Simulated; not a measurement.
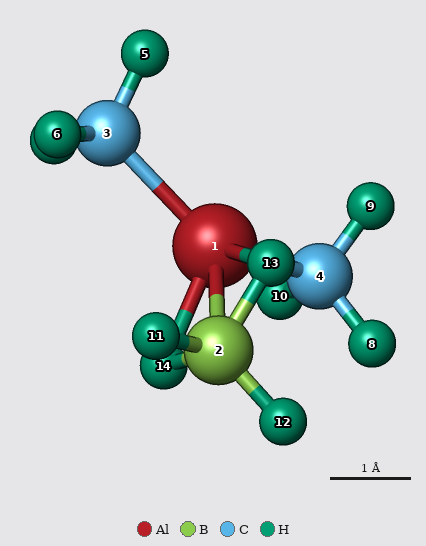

Figure 1. The structure as given in the input (ball-and-stick view, seen at a tilt; atoms are numbered from 1 in the order of the input). Sticks mark near contacts. Bond lengths as drawn: Al–B 2.20 Å, Al–C 1.95 Å, Al–H 1.77 Å, B–H 1.21 to 1.28 Å and C–H 1.10 Å.

Single-point calculation of C2H10AlB

System: C2H10AlB.
Method: RKS PBE0-D4/def2-SVP.

The geometry comes from this level: B3LYP-D4/def2-SVP.

## The program's output
```
Functional definition: PBE0
  name "PBE0"
  cite "Adamo & Barone, J. Chem. Phys. 110, 6158 (1999) doi:10.1063/1.478522"
  cite "Perdew, Burke & Ernzerhof, Phys. Rev. Lett. 77, 3865 (1996) doi:10.1103/PhysRevLett.77.3865"
  parent pbe
  parameter a = 0.25
  parameter kappa = 0.804
  parameter beta = 0.06672455060314922
  exchange = (1 - a)*pbe_x(kappa = kappa, mu = beta*pi^2/3) + a*exact_x
  correlation = pbe_c(beta = beta)
these checks for a lower state are left out or cut short: starts
1276 factors; their error is unknown
mean field evaluation 1: about -9499.6200 eV, gradient 4.9e0 eV
mean field evaluation 2: about -9499.6883 eV, gradient 5.0e-2 eV
mean field evaluation 4: about -9499.7826 eV, gradient 7.2e-5 eV
mean field -9499.78258167 eV, -349.1105706924 hartree, gradient 7.7e-5 eV, S^2 0.000000; 0 other end points of the search recorded, 0 dependent functions left out
reference -9499.78261444 eV, -349.1105718966 hartree; 20, 20 occupied and 90, 90 virtual orbitals, 1276 factors
Total energy: -9499.97618698 eV, -349.1176855565 hartree
Checks for a lower state left out: starts
```

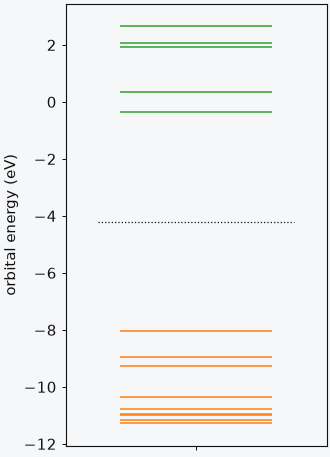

Figure 2. Orbital energies near the frontier; the dotted line parts filled from empty levels, and levels within 0.02 eV of each other stand side by side. Highest filled −8.05 eV, lowest empty −0.36 eV, 7.69 eV apart.

This output came from the following input.

## The input
```yaml
crystal:
  periodic: [false, false, false]
  atoms:
    - {symbol: Al, position_ang: [0.124649, -0.104052, 0.088185]}
    - {symbol: B, position_ang: [-1.359857, 1.132293, -0.963746]}
    - {symbol: C, position_ang: [-0.292671, -0.581072, 1.933182]}
    - {symbol: C, position_ang: [1.715137, -0.603536, -0.925030]}
    - {symbol: H, position_ang: [-0.350756, -1.676794, 2.057875]}
    - {symbol: H, position_ang: [-1.251596, -0.154804, 2.269293]}
    - {symbol: H, position_ang: [0.492817, -0.228276, 2.624486]}
    - {symbol: H, position_ang: [1.692505, -0.217840, -1.957095]}
    - {symbol: H, position_ang: [1.826882, -1.700929, -0.978370]}
    - {symbol: H, position_ang: [2.631205, -0.218305, -0.443087]}
    - {symbol: H, position_ang: [-2.367246, 1.479443, -0.395701]}
    - {symbol: H, position_ang: [-1.167844, 1.463822, -2.108832]}
    - {symbol: H, position_ang: [-1.327093, -0.151526, -0.929195]}
    - {symbol: H, position_ang: [-0.366112, 1.561577, -0.271965]}
basis:
  gaussian: {orbitals: def2-SVP, initial_orbitals: start.molden}
hamiltonian: {xc: pbe0, dispersion: d4}
scf: {omitted_lower_state_checks: [starts]}
output: {orbitals: {seedname: orbitals}}
```

Launched with:
```bash
dft run in.yaml --threads 2 --pin off --events-out ev --progress --plain --max-ram 4352MiB
```

## Results in brief

```tsv
quantity	value
outcome	converged
total energy	−9499.9762 eV
mean-field energy	−9499.7826 eV
dispersion energy	−0.1936 eV
SCF solution under orbital rotations	stable
HOMO	−8.05 eV
LUMO	−0.36 eV
hardware	2 threads of Arm Neoverse V1, 23 GiB of memory available, shared host
wall time	1.6 s (CPU time 3.1 s)
peak memory	0.22 GiB
```
